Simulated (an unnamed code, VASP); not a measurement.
# TePb: VASP beside the unnamed code, part 2 of 3

Aim: how closely do two programs agree when they are given the same cell, functional and k mesh?  Valence electrons are named where the data sets of a main pair hold unlike numbers.

VASP 6.6.1 and the unnamed code.

So far: Set-up; the unnamed code: band structure, HSEsol.

## Step 3: VASP: band structure, HSEsol

Level of this step: HSEsol; plane waves and PAW (Te, Pb_d) (VASP).

The same cell, functional, mesh and smearing now go to VASP, with its own data sets.

Lines of VASP's logs that name or quote its potential files are left out.

The run reads the wave functions of an earlier VASP run, which isn't shown here.

The input, INCAR:

```
SYSTEM = TePb
PREC = Accurate
ENCUT = 407
EDIFF = 1E-06
NELM = 100
ISMEAR = 0
SIGMA = 0.02
LREAL = .FALSE.
ALGO = Normal
LHFCALC = .TRUE.
AEXX = 0.25
GGA = PS
HFSCREEN = 0.2
LASPH = .TRUE.
NBANDS = 16
PRECFOCK = Fast
LORBIT = 11
LWAVE = .FALSE.
LCHARG = .FALSE.
KPAR = 4
```

The input, POSCAR:

```
TePb
1.0
    0.0000000000      3.2310000000      3.2310000000
    3.2310000000      0.0000000000      3.2310000000
    3.2310000000      3.2310000000      0.0000000000
Te Pb
1 1
Direct
    0.5000000000      0.5000000000      0.5000000000
    0.0000000000      0.0000000000      0.0000000000
```

The input, KPOINTS:

```
Automatic mesh
0
Gamma
4 4 4
0 0 0
```

The input, KPOINTS_OPT:

```
Line mode
6
Line-mode
Reciprocal
  0.00000000   0.00000000   0.00000000 GAMMA
  0.50000000   0.00000000   0.50000000 X

  0.50000000   0.00000000   0.50000000 X
  0.50000000   0.25000000   0.75000000 W

  0.50000000   0.25000000   0.75000000 W
  0.37500000   0.37500000   0.75000000 K

  0.37500000   0.37500000   0.75000000 K
  0.00000000   0.00000000   0.00000000 GAMMA

  0.00000000   0.00000000   0.00000000 GAMMA
  0.50000000   0.50000000   0.50000000 L

  0.50000000   0.50000000   0.50000000 L
  0.62500000   0.25000000   0.62500000 U

  0.62500000   0.25000000   0.62500000 U
  0.50000000   0.25000000   0.75000000 W

  0.50000000   0.25000000   0.75000000 W
  0.50000000   0.50000000   0.50000000 L

  0.50000000   0.50000000   0.50000000 L
  0.37500000   0.37500000   0.75000000 K

  0.62500000   0.25000000   0.62500000 U
  0.50000000   0.00000000   0.50000000 X
```

Potentials, in the order of the species: Te and Pb_d (PBE family, release 64).

Started as:

```console
$ mpirun -np 4 vasp_std
```

Numbers of over 12 decimals in the logs are rounded to 6 here.

Output:

```text
[banner, memory and clock lines left out]
running    4 mpi-ranks, on    1 nodes
 distrk:  each k-point on    1 cores,    4 groups
 distr:  one band on    1 cores,    1 groups

 POSCAR found type information on POSCAR TePb
 POSCAR found :  2 types and       2 ions
|                                                                             |
|               ----> ADVICE to this user running VASP <----                  |
|                                                                             |
|     You enforced a specific xc type in the INCAR file but a different       |
|     [... a line on the potential file left out ...]
|     I HOPE YOU KNOW WHAT YOU ARE DOING!                                     |
|                                                                             |

 LDA part: xc-table for (Slater+PW92), standard interpolation
 found WAVECAR, reading the header
 POSCAR, INCAR and KPOINTS ok, starting setup
 FFT: planning ... GRIDC
 FFT: planning ... GRID_SOFT
 FFT: planning ... GRID
 reading WAVECAR
 the WAVECAR file was read successfully
 initial charge from wavefunction
 entering main loop
       N       E                     dE             d eps       ncg     rms          rms(c)
DAV:   1    -0.950212394737E+01   -0.95021E+01   -0.10412E+00   264   0.904E+00    0.893E+00
DAV:   2    -0.950825423436E+01   -0.61303E-02   -0.29644E-02   344   0.124E+00    0.575E+00
DAV:   3    -0.950741959320E+01    0.83464E-03   -0.15983E-03   392   0.420E-01    0.356E+00
DAV:   4    -0.950716261315E+01    0.25698E-03   -0.32917E-04   384   0.170E-01    0.213E+00
DAV:   5    -0.950710169794E+01    0.60915E-04   -0.90924E-05   336   0.846E-02    0.128E+00
DAV:   6    -0.950708216392E+01    0.19534E-04   -0.15414E-05   368   0.399E-02    0.770E-01
DAV:   7    -0.950707591151E+01    0.62524E-05   -0.40637E-06   336   0.190E-02    0.460E-01
DAV:   8    -0.950707450414E+01    0.14074E-05   -0.15507E-06   320   0.986E-03    0.275E-01
DAV:   9    -0.950707436667E+01    0.13747E-06   -0.47535E-07   240   0.534E-03
   1 F= -.95070744E+01 E0= -.95070744E+01  d E =-.310164E-37
 Start KPOINTS_OPT (optional k-point list driver)
k-point batch [1-8\60]
       N       E                     dE             ncg
DAV:   1     0.344875559251E+03   -0.27392E+04      256
DAV:   2    -0.989133112266E+03   -0.13340E+04      272
DAV:   3    -0.108589764210E+04   -0.96765E+02      352
DAV:   4    -0.108901115981E+04   -0.31135E+01      368
DAV:   5    -0.108909250478E+04   -0.81345E-01      384
DAV:   6    -0.108909359229E+04   -0.10875E-02      392
DAV:   7    -0.108909361060E+04   -0.18314E-04      360
DAV:   8    -0.108909361091E+04   -0.31147E-06      288
[...]
k-point batch [57-60\60]
       N       E                     dE             ncg
DAV:   1     0.251723983290E+04   -0.22050E+04      136
DAV:   2     0.187135319386E+04   -0.64589E+03      128
DAV:   3     0.182279522109E+04   -0.48558E+02      160
DAV:   4     0.182119580446E+04   -0.15994E+01      184
DAV:   5     0.182114305803E+04   -0.52746E-01      192
DAV:   6     0.182114026888E+04   -0.27891E-02      208
DAV:   7     0.182114022725E+04   -0.41630E-04      192
DAV:   8     0.182114022648E+04   -0.77635E-06      160
```

From OUTCAR (step 3):

```text
ion  position               nearest neighbor table
   1  0.500  0.500  0.500-   2 3.23   2 3.23   2 3.23   2 3.23   2 3.23   2 3.23
   2  0.000  0.000  0.000-   1 3.23   1 3.23   1 3.23   1 3.23   1 3.23   1 3.23

  LATTYP: Found a face centered cubic cell.
 ALAT       =     6.4620000000

 Subroutine GETGRP returns: Found 48 space group operations
 (whereof 48 operations were pure point group operations)

The static configuration has the point symmetry O_h .

 Found      8 irreducible k-points:

   k-points           NKPTS =      8   k-points in BZ     NKDIM =     64   number of bands    NBANDS=     16

   dimension x,y,z NGX =    30 NGY =   30 NGZ =   30
   dimension x,y,z NGXF=    60 NGYF=   60 NGZF=   60

   ENCUT  =  407.0 eV  29.91 Ry    5.47 a.u.   7.52  7.52  7.52*2*pi/ulx,y,z

   NELECT =      20.0000    total number of electrons

 k-points in reciprocal lattice and weights: Automatic mesh
   0.00000000  0.00000000  0.00000000       0.016
   0.25000000  0.00000000  0.00000000       0.125
   0.50000000  0.00000000  0.00000000       0.062
   0.25000000  0.25000000  0.00000000       0.094
   0.50000000  0.25000000  0.00000000       0.375
  -0.25000000  0.25000000  0.00000000       0.188
   0.50000000  0.50000000  0.00000000       0.047
  -0.25000000  0.50000000  0.25000000       0.094

  exchange ACFDT corr.  =         0.00000000  see jH, gK, PRB 81, 115126

 average (electrostatic) potential at core
       1 -84.3002       2 -85.8558

 E-fermi :   5.4139

 k-point     1 :       0.0000    0.0000    0.0000
  band No.  band energies     occupation
    ...
      6      -8.0763      2.00000
      7      -0.7381      2.00000
      8       3.6545      2.00000
      9       3.6545      2.00000
     10       3.6545      2.00000
     11       9.9693      0.00000
     12       9.9693      0.00000
     13       9.9693      0.00000
     14      11.5981      0.00000
     15      11.5981      0.00000
    ...

 k-point     2 :       0.2500    0.0000    0.0000
  band No.  band energies     occupation
    ...
      6      -7.4992      2.00000
      7      -2.4100      2.00000
      8       3.8340      2.00000
      9       3.8340      2.00000
     10       4.5133      2.00000
     11       7.7591      0.00000
     12       8.1364      0.00000
     13       8.1364      0.00000
     14      11.7516      0.00000
     15      12.7756      0.00000
    ...

 k-point     3 :       0.5000    0.0000    0.0000
  band No.  band energies     occupation
    ...
      6      -6.4823      2.00000
      7      -4.2074      2.00000
      8       4.1360      2.00000
      9       4.1360      2.00000
     10       5.2360      2.00000
     11       6.2628      0.00000
     12       6.8534      0.00000
     13       6.8534      0.00000
     14      14.3316      0.00000
     15      15.2666      0.00000
    ...

  energy-cutoff  :      407.00
  volume of cell :       67.46
      direct lattice vectors                 reciprocal lattice vectors
     0.000000000  3.231000000  3.231000000    -0.154750851  0.154750851  0.154750851
     3.231000000  0.000000000  3.231000000     0.154750851 -0.154750851  0.154750851
     3.231000000  3.231000000  0.000000000     0.154750851  0.154750851 -0.154750851

 POSITION                                       TOTAL-FORCE (eV/Angst)
 -----------------------------------------------------------------------------------
      3.23100      3.23100      3.23100         0.000000      0.000000     -0.000000
      0.00000      0.00000      0.00000        -0.000000     -0.000000      0.000000
 -----------------------------------------------------------------------------------
    total drift:                                0.000001      0.000001     -0.000002

  FREE ENERGIE OF THE ION-ELECTRON SYSTEM (eV)
  ---------------------------------------------------
  free  energy   TOTEN  =        -9.5070743667 eV

  energy  without entropy=       -9.5070743667  energy(sigma->0) =       -9.50707437

 total charge
# of ion       s       p       d       tot
------------------------------------------
    1        1.335   2.143   0.017   3.495
    2        1.486   0.542   9.837  11.865
--------------------------------------------------
tot          2.821   2.685   9.854  15.360

[... 3 further parts left out ...]
```

## Step 4: Differences

Known differences besides the potentials themselves: exact exchange at q = 0 is treated differently, which shows on coarse meshes; VASP keeps PBE cores, the unnamed code makes them for the functional; the data sets hold 30 valence electrons in the unnamed code (on its default PAW (the set named soft_2) files) and 20 in VASP; the cutoff is 420 eV in the unnamed code and 407 eV in VASP; VASP takes a coarser grid for exact exchange (PRECFOCK = Fast). Total energies have different zeros and are not compared.

Both answers:

| quantity | unnamed code | VASP | difference |
| --- | --- | --- | --- |
| gap over the path points (eV) | 1.069 | 1.027 | +0.043 |

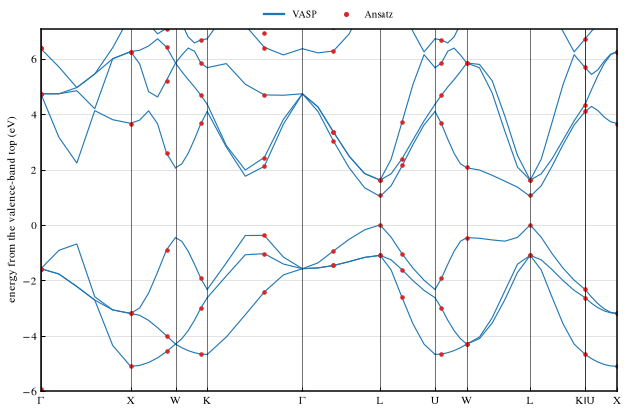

Bands from VASP (lines) and levels from the unnamed code (dots). Dots without a line are higher empty bands that the VASP plot leaves out.

Levels at points of the path, from each program's valence-band top (eV; 4 filled, then empty):

| k (reciprocal lattice) | unnamed code | VASP |
| --- | --- | --- |
| 0.000 0.000 0.000 | -5.94 -1.58 -1.58 -1.58 4.72 4.72 4.72 | -5.97 -1.58 -1.58 -1.58 4.73 4.73 4.73 |
| 0.500 0.000 0.500 | -7.89 -5.11 -3.19 -3.19 3.66 6.24 6.24 | -7.90 -5.11 -3.20 -3.20 3.67 6.26 6.26 |
| 0.500 0.200 0.700 | -8.64 -4.57 -4.00 -0.89 2.60 5.21 6.41 | -8.64 -4.57 -4.01 -0.90 2.59 5.22 6.42 |
| 0.400 0.350 0.750 | -8.69 -4.66 -3.00 -1.93 3.67 4.67 5.85 | -8.70 -4.66 -3.00 -1.94 3.66 4.68 5.84 |
| 0.150 0.150 0.300 | -7.46 -2.42 -1.04 -0.37 2.13 2.43 4.68 | -7.47 -2.42 -1.04 -0.38 2.11 2.44 4.69 |
| 0.200 0.200 0.200 | -7.13 -1.46 -1.46 -0.93 3.04 3.35 3.35 | -7.16 -1.47 -1.47 -0.94 3.03 3.35 3.35 |
| 0.500 0.500 0.500 | -9.44 -1.10 -1.10 0.00 1.07 1.61 1.61 | -9.44 -1.10 -1.10 0.00 1.03 1.62 1.62 |
| 0.550 0.400 0.550 | -9.28 -2.62 -1.62 -1.04 2.16 2.38 3.71 | -9.28 -2.62 -1.62 -1.04 2.13 2.39 3.72 |
| 0.600 0.250 0.650 | -8.69 -4.66 -3.00 -1.93 3.67 4.67 5.85 | -8.70 -4.66 -3.00 -1.94 3.66 4.68 5.84 |
| 0.500 0.250 0.750 | -8.71 -4.30 -4.30 -0.46 2.08 5.83 5.83 | -8.71 -4.30 -4.30 -0.46 2.06 5.84 5.84 |

Among the levels compared at these points, filled levels agree within 38 meV and empty ones within 43 meV.

## Step 5: VASP: band structure, HSE06, spin-orbit coupling

Levels along a path test the potential and the projectors away from the mesh points.

The run reads the wave functions of an earlier VASP run, which isn't shown here.

Changes to INCAR since step 3:

```diff
@@ -11,6 +11,10 @@
 AEXX = 0.25
-GGA = PS
+GGA = PE
 HFSCREEN = 0.2
 LASPH = .TRUE.
-NBANDS = 16
+LNONCOLLINEAR = .TRUE.
+MAGMOM = 0 0 0 0 0 0
+NBANDS = 32
+GGA_COMPAT = .FALSE.
+LSORBIT = .TRUE.
 PRECFOCK = Fast
```

POSCAR is that of step 3.

KPOINTS is that of step 3.

KPOINTS_OPT is that of step 3.

Started as:

```console
$ mpirun -np 4 vasp_ncl
```

Output:

```text
[banner, memory and clock lines left out]
running    4 mpi-ranks, on    1 nodes
[...]
LDA part: xc-table for (Slater+PW92), standard interpolation
 found WAVECAR, reading the header
 POSCAR, INCAR and KPOINTS ok, starting setup
[...]
reading WAVECAR
 the WAVECAR file was read successfully
 initial charge from wavefunction
 entering main loop
       N       E                     dE             d eps       ncg     rms          rms(c)
DAV:   1    -0.944984396621E+01   -0.94498E+01   -0.11398E+00   528   0.998E+00    0.915E+00
DAV:   2    -0.945984034290E+01   -0.99964E-02   -0.44536E-02   688   0.154E+00    0.606E+00
DAV:   3    -0.945820140632E+01    0.16389E-02   -0.27028E-03   640   0.560E-01    0.371E+00
DAV:   4    -0.945787542324E+01    0.32598E-03   -0.92453E-04   656   0.270E-01    0.224E+00
[...]
DAV:  11    -0.945790365178E+01   -0.24853E-05   -0.14808E-07   352   0.407E-03    0.628E-02
DAV:  12    -0.945790508840E+01   -0.14366E-05   -0.86938E-08   352   0.281E-03    0.377E-02
[...]
1 F= -.94579059E+01 E0= -.94579059E+01  d E =-.770202E-17  mag=     0.0000     0.0000     0.0000
 Start KPOINTS_OPT (optional k-point list driver)
k-point batch [1-8\60]
       N       E                     dE             ncg
DAV:   1     0.705781796624E+03   -0.17601E+04      512
DAV:   2    -0.902460574183E+03   -0.16082E+04      544
DAV:   3    -0.106407591648E+04   -0.16162E+03      688
DAV:   4    -0.107229280343E+04   -0.82169E+01      680
DAV:   5    -0.107252278975E+04   -0.22999E+00      744
DAV:   6    -0.107252928179E+04   -0.64920E-02      800
DAV:   7    -0.107252938988E+04   -0.10809E-03      736
DAV:   8    -0.107252939283E+04   -0.29552E-05      704
DAV:   9    -0.107252939297E+04   -0.13568E-06      456
[...]
k-point batch [57-60\60]
       N       E                     dE             ncg
DAV:   1     0.253376785603E+04   -0.18128E+04      256
DAV:   2     0.174396328866E+04   -0.78980E+03      272
DAV:   3     0.166628108757E+04   -0.77682E+02      352
DAV:   4     0.166263081744E+04   -0.36503E+01      328
DAV:   5     0.166251366506E+04   -0.11715E+00      384
DAV:   6     0.166250984556E+04   -0.38195E-02      416
DAV:   7     0.166250978535E+04   -0.60200E-04      376
DAV:   8     0.166250978363E+04   -0.17217E-05      336
DAV:   9     0.166250978355E+04   -0.86724E-07      216
```

OUTCAR, selected parts (step 5):

```text
 POSITION                                       TOTAL-FORCE (eV/Angst)
 -----------------------------------------------------------------------------------
      3.23100      3.23100      3.23100         0.000000     -0.000000     -0.000000
      0.00000      0.00000      0.00000        -0.000000      0.000000      0.000000
 -----------------------------------------------------------------------------------
    total drift:                                0.000001      0.000000      0.000001

  FREE ENERGIE OF THE ION-ELECTRON SYSTEM (eV)
  ---------------------------------------------------
  free  energy   TOTEN  =        -9.4579059329 eV

  energy  without entropy=       -9.4579059329  energy(sigma->0) =       -9.45790593

 magnetization (x)
# of ion       s       p       d       tot
------------------------------------------
    1        0.000   0.000   0.000   0.000
    2       -0.000  -0.000   0.000  -0.000
--------------------------------------------------
tot         -0.000  -0.000   0.000  -0.000

 magnetization (y)
# of ion       s       p       d       tot
------------------------------------------
    1        0.000   0.000   0.000   0.000
    2        0.000  -0.000   0.000  -0.000
--------------------------------------------------
tot          0.000  -0.000   0.000   0.000

 magnetization (z)
# of ion       s       p       d       tot
------------------------------------------
    1       -0.000   0.000   0.000  -0.000
    2       -0.000   0.000   0.000  -0.000
--------------------------------------------------
tot         -0.000   0.000   0.000  -0.000

[... 1 part as in an earlier step ...]

[... 2 further parts left out ...]
[key lines of the parts left out:]
E-fermi :   5.5283
```

VASP adds spin-orbit coupling inside the spheres on scalar-relativistic partial waves, which describe the 6p1/2 states imperfectly, so such gaps can be off by a tenth of an eV or more.

(Part 2 of 3 ends here.)

[Lines on the potential files, build, host, timing and source positions are cut from VASP's logs without a mark.]

[Logs are printed without paths, hosts, clocks, repeated set-up lines and the standing remarks that a program may print on its own settings, such as how far it seeks lower states.]

[Hosts, paths, dates, database ids (printed as entryN), source tags and the programs' standing remarks are cut or masked in the printed files.]
